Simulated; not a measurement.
# Neighbours in CsI, shell by shell

CsI (space group Fm3̄m, No. 225); a = 7.788 Å. The picture shows the structure after relaxing cell and atoms with r²SCAN.

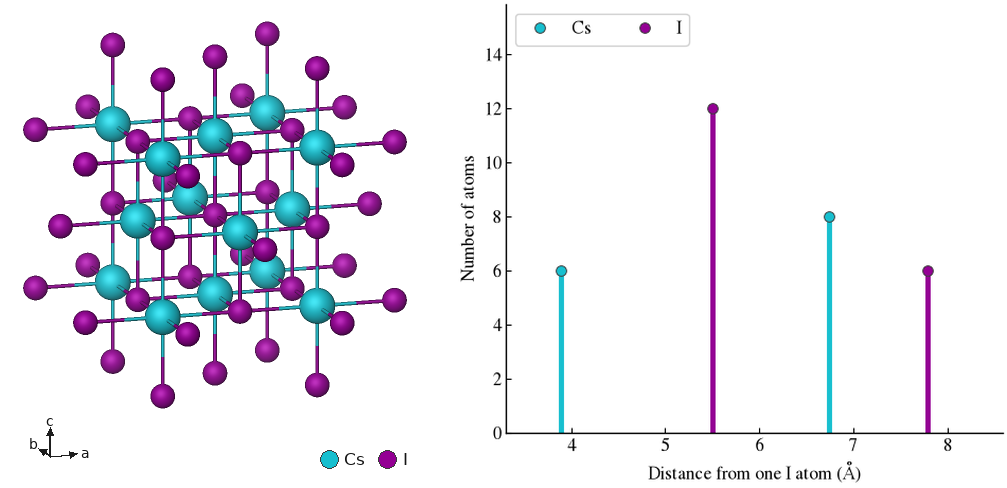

Counting outward from one I, the atoms come in shells: 6 Cs at 3.89 Å, 12 I at 5.51 Å, 8 Cs at 6.74 Å and 6 I at 7.79 Å. A pair distribution function has its peaks at these distances, each broadened by the atoms' motion. The nearest other I atoms lie 5.51 Å away, 1.41 times as far as the first shell.

| distance (Å) | element | atoms |
| --- | --- | --- |
| 3.894 | Cs | 6 |
| 5.507 | I | 12 |
| 6.744 | Cs | 8 |
| 7.788 | I | 6 |

This is not the usual form of CsI, which has the space group Pm3̄m.

Cost of the run (cell relaxation, r2SCAN, CsI, 2 atoms, k-mesh 5×5×5, cutoff 500 eV): 4.9 s of wall time on 4 threads of Arm Neoverse V1, shared host.
